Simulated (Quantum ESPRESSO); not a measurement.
# FeGe2: which magnetic order is lowest, part 2 of 2

A self-consistent run ends on one state, which hangs on the start. Several orders of FeGe2 are started in Quantum ESPRESSO and their energies compared.

Quantum ESPRESSO 7.5; PBE; plane waves with GBRV 1.5 PBE potentials, no spin-orbit coupling.

So far, absolute magnetization (μB): step 2 (run 1, typed as ferro ++) 3.19; step 3 (start 2: antiferro +−) 2.78.

## 4. Start 3: antiferro q=(1/2,1/2,1/2) +−+−

This order needs a doubled cell of 12 atoms. The wavevector q is in fractions of the reciprocal vectors of the crystal's primitive cell, as the cells of these inputs are built from it; moments change sign between cells as cos(2π q·R).

File pw.in:

```
&CONTROL
  calculation = 'scf'
  prefix = 'pwscf'
  outdir = './tmp'
  pseudo_dir = './pseudo'
  disk_io = 'nowf'
/
&SYSTEM
  ibrav = 0
  celldm(1) = 8
  nat = 12
  ntyp = 3
  ecutwfc = 40
  ecutrho = 280
  nbnd = 107
  occupations = 'smearing'
  smearing = 'fd'
  degauss = 0.00367493
  nspin = 2
  starting_magnetization(1) = 0.175
  starting_magnetization(2) = -0.175
  starting_magnetization(3) = 0
/
&ELECTRONS
  conv_thr = 2.4d-08
  electron_maxstep = 150
  mixing_beta = 0.3
/
ATOMIC_SPECIES
Fe1    55.8450 fe_pbe_v1.5.uspp.F.UPF
Fe2    55.8450 fe_pbe_v1.5.uspp.F.UPF
Ge     72.6300 ge_pbe_v1.4.uspp.F.UPF
CELL_PARAMETERS alat
  -1.3981878388856    1.3981878388856    1.1581200774958
   0.0000000000000    0.0000000000000    1.1581200774958
   0.0000000000000    1.3981878388856    0.0000000000000
ATOMIC_POSITIONS crystal
Fe1     0.0000000000    0.7500000000    0.0000000000
Fe2     0.5000000000    0.7500000000    0.0000000000
Fe1     0.0000000000    0.2500000000    0.0000000000
Fe2     0.5000000000    0.2500000000    0.0000000000
Ge      0.3451073900    0.6548926100    0.8097852200
Ge      0.8451073900    0.6548926100    0.8097852200
Ge      0.8451073900    0.1548926100    0.5000000000
Ge      0.3451073900    0.1548926100    0.5000000000
Ge      0.6548926100    0.8451073900    0.5000000000
Ge      0.1548926100    0.8451073900    0.5000000000
Ge      0.1548926100    0.3451073900    0.1902147800
Ge      0.6548926100    0.3451073900    0.1902147800
K_POINTS automatic
4 8 8 0 0 0
```

The run is started by

```console
$ OMP_NUM_THREADS=1 mpirun -n 8 pw.x -nk 8 -in pw.in > pw.out
```

The program printed:

```text
     [... lines left out ...]
Program PWSCF v.7.5 starts
     [... lines left out ...]
     number of atoms/cell      =           12
     [... lines left out ...]
     number of electrons       =       176.00
     number of Kohn-Sham states=          107
     kinetic-energy cutoff     =      40.0000  Ry
     charge density cutoff     =     280.0000  Ry
     scf convergence threshold =      2.4E-08
     [... lines left out ...]
     16 Sym. Ops., with inversion, found ( 8 have fractional translation)
     [... lines left out ...]
     number of k points=    39  Fermi-Dirac smearing, width (Ry)=  0.0037
     [... lines left out ...]
     iteration # 13     ecut=    40.00 Ry     beta= 0.30
     [... lines left out ...]
     Magnetic moment per site  (integrated on atomic sphere of radius R)
     atom   1 (R=0.239)  charge= 14.4557  magn=  1.5758
     atom   2 (R=0.239)  charge= 14.4557  magn= -1.5758
     atom   3 (R=0.239)  charge= 14.4557  magn=  1.5758
     atom   4 (R=0.239)  charge= 14.4557  magn= -1.5758
     atom   5 (R=0.249)  charge= 12.0133  magn=  0.0000
     atom   6 (R=0.249)  charge= 12.0133  magn= -0.0000
     atom   7 (R=0.249)  charge= 12.0136  magn= -0.0000
     atom   8 (R=0.249)  charge= 12.0136  magn=  0.0000
     atom   9 (R=0.249)  charge= 12.0136  magn=  0.0000
     atom  10 (R=0.249)  charge= 12.0136  magn= -0.0000
     atom  11 (R=0.249)  charge= 12.0133  magn= -0.0000
     atom  12 (R=0.249)  charge= 12.0133  magn=  0.0000
     [... lines left out ...]
     the Fermi energy is    14.9471 ev
!    total energy              =   -2710.64610908 Ry
     estimated scf accuracy    <       0.00000002 Ry
     smearing contrib. (-TS)   =      -0.00208891 Ry
     [... lines left out ...]
     total magnetization       =     0.00 Bohr mag/cell
     absolute magnetization    =     7.05 Bohr mag/cell
     convergence has been achieved in  13 iterations
```

Run time: 13 min. Hardware: 8 MPI ranks of Intel Xeon at 2.50GHz (Skylake/Cascade Lake), shared host; peak memory 2.2 GiB.

Spin moment in the atom's sphere by atom:

| atom | spin moment in the atom's sphere (μB) |
| --- | --- |
| Fe1 | 1.58 |
| Fe2 | -1.58 |
| Fe3 | 1.58 |
| Fe4 | -1.58 |
| Ge5 | 0.00 |
| Ge6 | 0.00 |
| Ge7 | 0.00 |
| Ge8 | 0.00 |
| Ge9 | 0.00 |
| Ge10 | 0.00 |
| Ge11 | 0.00 |
| Ge12 | 0.00 |

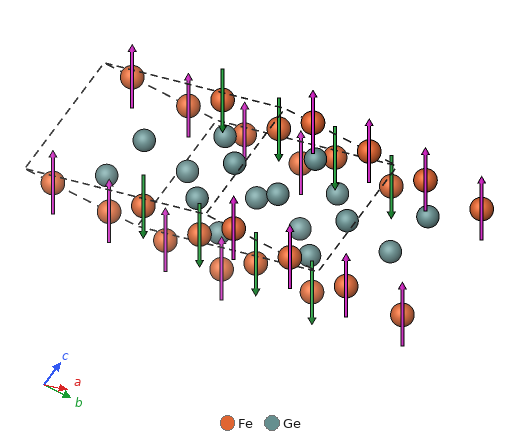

Spin moment in the atom's sphere as arrows, the longest 1.58 μB. Up and down stand for the sign. Arrows give size and sign along the axis of quantisation, drawn up and down the page. The two directions have two colours. 1×2×1 cells are drawn. Some periodic images of atoms are drawn too.

Read from the output:

- smearing term TS: 0.02842 eV
- magnetization: 0 μB
- absolute magnetization: 7.051 μB
- final state: antiferromagnetic

## 5. Start 4: antiferro q=(0,0,1/2) +−+−

This order needs a doubled cell of 12 atoms.

File pw.in:

```
&CONTROL
  calculation = 'scf'
  prefix = 'pwscf'
  outdir = './tmp'
  pseudo_dir = './pseudo'
  disk_io = 'nowf'
/
&SYSTEM
  ibrav = 0
  celldm(1) = 8
  nat = 12
  ntyp = 3
  ecutwfc = 40
  ecutrho = 280
  nbnd = 107
  occupations = 'smearing'
  smearing = 'fd'
  degauss = 0.00367493
  nspin = 2
  starting_magnetization(1) = 0.175
  starting_magnetization(2) = -0.175
  starting_magnetization(3) = 0
/
&ELECTRONS
  conv_thr = 2.4d-08
  electron_maxstep = 150
  mixing_beta = 0.3
/
ATOMIC_SPECIES
Fe1    55.8450 fe_pbe_v1.5.uspp.F.UPF
Fe2    55.8450 fe_pbe_v1.5.uspp.F.UPF
Ge     72.6300 ge_pbe_v1.4.uspp.F.UPF
CELL_PARAMETERS alat
  -0.6990939194428    0.6990939194428    0.5790600387479
   0.6990939194428   -0.6990939194428    0.5790600387479
   1.3981878388856    1.3981878388856   -1.1581200774958
ATOMIC_POSITIONS crystal
Fe1     0.7500000000    0.7500000000    0.0000000000
Fe2     0.7500000000    0.7500000000    0.5000000000
Fe1     0.2500000000    0.2500000000    0.0000000000
Fe2     0.2500000000    0.2500000000    0.5000000000
Ge      0.1548926100    0.6548926100    0.4048926100
Ge      0.1548926100    0.6548926100    0.9048926100
Ge      0.3451073900    0.1548926100    0.2500000000
Ge      0.3451073900    0.1548926100    0.7500000000
Ge      0.6548926100    0.8451073900    0.2500000000
Ge      0.6548926100    0.8451073900    0.7500000000
Ge      0.8451073900    0.3451073900    0.0951073900
Ge      0.8451073900    0.3451073900    0.5951073900
K_POINTS automatic
8 8 4 0 0 0
```

The program printed:

```text
     [... lines left out ...]
Program PWSCF v.7.5 starts
     [... lines left out ...]
     number of atoms/cell      =           12
     [... lines left out ...]
     number of electrons       =       176.00
     number of Kohn-Sham states=          107
     kinetic-energy cutoff     =      40.0000  Ry
     charge density cutoff     =     280.0000  Ry
     scf convergence threshold =      2.4E-08
     [... lines left out ...]
      8 Sym. Ops., with inversion, found ( 4 have fractional translation)
     [... lines left out ...]
     number of k points=    55  Fermi-Dirac smearing, width (Ry)=  0.0037
     [... lines left out ...]
     iteration # 17     ecut=    40.00 Ry     beta= 0.30
     [... lines left out ...]
     Magnetic moment per site  (integrated on atomic sphere of radius R)
     atom   1 (R=0.239)  charge= 14.4580  magn=  1.4890
     atom   2 (R=0.239)  charge= 14.4580  magn= -1.4890
     atom   3 (R=0.239)  charge= 14.4580  magn=  1.4890
     atom   4 (R=0.239)  charge= 14.4580  magn= -1.4890
     atom   5 (R=0.249)  charge= 12.0130  magn=  0.0386
     atom   6 (R=0.249)  charge= 12.0130  magn= -0.0386
     atom   7 (R=0.249)  charge= 12.0138  magn= -0.0000
     atom   8 (R=0.249)  charge= 12.0138  magn= -0.0000
     atom   9 (R=0.249)  charge= 12.0138  magn= -0.0000
     atom  10 (R=0.249)  charge= 12.0138  magn= -0.0000
     atom  11 (R=0.249)  charge= 12.0130  magn= -0.0386
     atom  12 (R=0.249)  charge= 12.0130  magn=  0.0386
     [... lines left out ...]
     the Fermi energy is    14.9660 ev
!    total energy              =   -2710.64448276 Ry
     estimated scf accuracy    <          6.1E-09 Ry
     smearing contrib. (-TS)   =      -0.00240548 Ry
     [... lines left out ...]
     total magnetization       =     0.00 Bohr mag/cell
     absolute magnetization    =     6.68 Bohr mag/cell
     convergence has been achieved in  17 iterations
```

Elapsed: 16 min, on 8 MPI ranks; peak memory 2.4 GiB.

Read from the output:

| Property | Result |
| --- | --- |
| smearing term TS | 0.03273 eV |
| magnetization | 0 μB |
| absolute magnetization | 6.678 μB |
| final state | antiferromagnetic |
| largest moment | 1.489 μB |

## 6. Run 5, typed as antiferro q=(1/2,1/2,1/2) +−−+

The cell is doubled to 12 atoms to hold this order.

File pw.in:

```
&CONTROL
  calculation = 'scf'
  prefix = 'pwscf'
  outdir = './tmp'
  pseudo_dir = './pseudo'
  disk_io = 'nowf'
/
&SYSTEM
  ibrav = 0
  celldm(1) = 8
  nat = 12
  ntyp = 3
  ecutwfc = 40
  ecutrho = 280
  nbnd = 107
  occupations = 'smearing'
  smearing = 'fd'
  degauss = 0.00367493
  nspin = 2
  starting_magnetization(1) = 0.175
  starting_magnetization(2) = -0.175
  starting_magnetization(3) = 0
/
&ELECTRONS
  conv_thr = 2.4d-08
  electron_maxstep = 150
  mixing_beta = 0.3
/
ATOMIC_SPECIES
Fe1    55.8450 fe_pbe_v1.5.uspp.F.UPF
Fe2    55.8450 fe_pbe_v1.5.uspp.F.UPF
Ge     72.6300 ge_pbe_v1.4.uspp.F.UPF
CELL_PARAMETERS alat
  -1.3981878388856    1.3981878388856    1.1581200774958
   0.0000000000000    0.0000000000000    1.1581200774958
   0.0000000000000    1.3981878388856    0.0000000000000
ATOMIC_POSITIONS crystal
Fe1     0.0000000000    0.7500000000    0.0000000000
Fe2     0.5000000000    0.7500000000    0.0000000000
Fe2     0.0000000000    0.2500000000    0.0000000000
Fe1     0.5000000000    0.2500000000    0.0000000000
Ge      0.3451073900    0.6548926100    0.8097852200
Ge      0.8451073900    0.6548926100    0.8097852200
Ge      0.8451073900    0.1548926100    0.5000000000
Ge      0.3451073900    0.1548926100    0.5000000000
Ge      0.6548926100    0.8451073900    0.5000000000
Ge      0.1548926100    0.8451073900    0.5000000000
Ge      0.1548926100    0.3451073900    0.1902147800
Ge      0.6548926100    0.3451073900    0.1902147800
K_POINTS automatic
4 8 8 0 0 0
```

The program printed:

```text
     [... lines left out ...]
Program PWSCF v.7.5 starts
     [... lines left out ...]
     number of atoms/cell      =           12
     [... lines left out ...]
     number of electrons       =       176.00
     number of Kohn-Sham states=          107
     kinetic-energy cutoff     =      40.0000  Ry
     charge density cutoff     =     280.0000  Ry
     scf convergence threshold =      2.4E-08
     [... lines left out ...]
     16 Sym. Ops., with inversion, found (12 have fractional translation)
     [... lines left out ...]
     number of k points=    39  Fermi-Dirac smearing, width (Ry)=  0.0037
     [... lines left out ...]
     iteration # 23     ecut=    40.00 Ry     beta= 0.30
     [... lines left out ...]
     Magnetic moment per site  (integrated on atomic sphere of radius R)
     atom   1 (R=0.239)  charge= 14.4771  magn= -0.0004
     atom   2 (R=0.239)  charge= 14.4771  magn=  0.0005
     atom   3 (R=0.239)  charge= 14.4771  magn=  0.0005
     atom   4 (R=0.239)  charge= 14.4771  magn= -0.0004
     atom   5 (R=0.249)  charge= 12.0077  magn=  0.0000
     atom   6 (R=0.249)  charge= 12.0077  magn=  0.0000
     atom   7 (R=0.249)  charge= 12.0080  magn=  0.0000
     atom   8 (R=0.249)  charge= 12.0080  magn=  0.0000
     atom   9 (R=0.249)  charge= 12.0080  magn=  0.0000
     atom  10 (R=0.249)  charge= 12.0080  magn=  0.0000
     atom  11 (R=0.249)  charge= 12.0077  magn=  0.0000
     atom  12 (R=0.249)  charge= 12.0077  magn=  0.0000
     [... lines left out ...]
     the Fermi energy is    14.8232 ev
!    total energy              =   -2710.58526320 Ry
     estimated scf accuracy    <          6.0E-09 Ry
     smearing contrib. (-TS)   =      -0.01027908 Ry
     [... lines left out ...]
     total magnetization       =     0.00 Bohr mag/cell
     absolute magnetization    =     0.00 Bohr mag/cell
     convergence has been achieved in  23 iterations
```

The job ended after 16 min (8 MPI ranks; peak memory 2.2 GiB; 1.9 h of CPU time).

Numbers from this step:

```
smearing term TS       : 0.1399 eV
magnetization          : 0 μB
absolute magnetization : 0 μB
final state            : non-magnetic
largest moment         : 0 μB
```

## 7. Run 6, typed as no spin polarisation

File pw.in:

```
&CONTROL
  calculation = 'scf'
  prefix = 'pwscf'
  outdir = './tmp'
  pseudo_dir = './pseudo'
  disk_io = 'nowf'
/
&SYSTEM
  ibrav = 0
  celldm(1) = 8
  nat = 6
  ntyp = 2
  ecutwfc = 40
  ecutrho = 280
  nbnd = 56
  occupations = 'smearing'
  smearing = 'fd'
  degauss = 0.00367493
/
&ELECTRONS
  conv_thr = 1.2d-08
  electron_maxstep = 150
  mixing_beta = 0.3
/
ATOMIC_SPECIES
Fe     55.8450 fe_pbe_v1.5.uspp.F.UPF
Ge     72.6300 ge_pbe_v1.4.uspp.F.UPF
CELL_PARAMETERS alat
  -0.6990939194428    0.6990939194428    0.5790600387479
   0.6990939194428   -0.6990939194428    0.5790600387479
   0.6990939194428    0.6990939194428   -0.5790600387479
ATOMIC_POSITIONS crystal
Fe      0.7500000000    0.7500000000    0.0000000000
Fe      0.2500000000    0.2500000000    0.0000000000
Ge      0.1548926100    0.6548926100    0.8097852200
Ge      0.3451073900    0.1548926100    0.5000000000
Ge      0.6548926100    0.8451073900    0.5000000000
Ge      0.8451073900    0.3451073900    0.1902147800
K_POINTS automatic
8 8 8 0 0 0
```

The program printed:

```text
     [... lines left out ...]
Program PWSCF v.7.5 starts
     [... lines left out ...]
     number of atoms/cell      =            6
     [... lines left out ...]
     number of electrons       =        88.00
     number of Kohn-Sham states=           56
     kinetic-energy cutoff     =      40.0000  Ry
     charge density cutoff     =     280.0000  Ry
     scf convergence threshold =      1.2E-08
     [... lines left out ...]
     16 Sym. Ops., with inversion, found ( 8 have fractional translation)
     [... lines left out ...]
     number of k points=    59  Fermi-Dirac smearing, width (Ry)=  0.0037
     [... lines left out ...]
     iteration # 12     ecut=    40.00 Ry     beta= 0.30
     [... lines left out ...]
     the Fermi energy is    14.8233 ev
!    total energy              =   -1355.29264884 Ry
     estimated scf accuracy    <          6.8E-09 Ry
     smearing contrib. (-TS)   =      -0.00513958 Ry
     [... lines left out ...]
     convergence has been achieved in  12 iterations
```

The job ended after 92 s (8 MPI ranks; peak memory 0.85 GiB; 11 min of CPU time).

Read from the output:

| Item | Value |
| --- | --- |
| smearing term TS | 0.06993 eV |
| final state | non-magnetic (no spin polarisation) |

## 8. The states side by side

An order is kept where moments of 0.15 μB or more survive with the typed signs; meshes match where a doubled cell samples the same k points as the first cell.

Orders:

| start | final state | typed order kept | energy over the lowest (meV a seeded atom) | largest site moment (μB) | net moment (μB a cell of the first run) | mesh matched | CPU time (s) |
| --- | --- | --- | --- | --- | --- | --- | --- |
| ferro ++ | ferromagnetic | yes | 30.47 | 1.395 | 2.486 | yes | 2013 |
| antiferro +- | antiferromagnetic | yes | 184.9 | 1.175 | 0 | yes | 2103 |
| antiferro q=(1/2,1/2,1/2) +-+- | antiferromagnetic | yes | 0 | 1.576 | 0 | yes | 4830 |
| antiferro q=(0,0,1/2) +-+- | antiferromagnetic | yes | 5.532 | 1.489 | 0 | yes | 6293 |
| antiferro q=(1/2,1/2,1/2) +--+ | non-magnetic | no | 207 | 5.35e-4 | 0 | yes | 6729 |
| no spin polarisation | non-magnetic | - | 206.8 | 0 | 0 | yes | 631.5 |

## 9. Summary of results

```json
{
  "lowest state found": "antiferromagnetic (from antiferro q=(1/2,1/2,1/2) +-+-)",
  "largest site moment": "1.58 μB",
  "next state with moments": "antiferromagnetic, 5.53 meV a seeded atom higher",
  "state without moments": "207 meV a seeded atom higher"
}
```

1 start lost its moments. This is the lowest of 6 collinear or spinless starts, no proof of the ground state. A computed site moment is spin alone and hangs on the region that is counted: the program's spheres do not touch and miss the tail of the moment. Measured moments hold any orbital part as well, and belong to the order of the sample, which need not be the order of this run.

Computed beside measured:

```
        quantity  measured   in the sphere
moment (Fe) (μB)       1.2  1.58 (+31.3 %)
```

Measured values from arxiv:2108.06882 (2021).

Verdict: The moment is off by +31.3 %. No cell relaxation is part of this session.

[Logs and program files are shortened in this print: banners, set-up blocks, solver, clock and traceback lines can be left out without a mark of their own.]

[Logs are printed without paths, hosts, clocks, repeated set-up lines and the standing remarks that a program may print on its own settings, such as how far it seeks lower states.]

[Hosts, paths, dates, database ids (printed as entryN), source tags and the programs' standing remarks are cut or masked in the printed files.]

[Where a cell is said to come from a database of computed structures, the database is the Materials Project.]
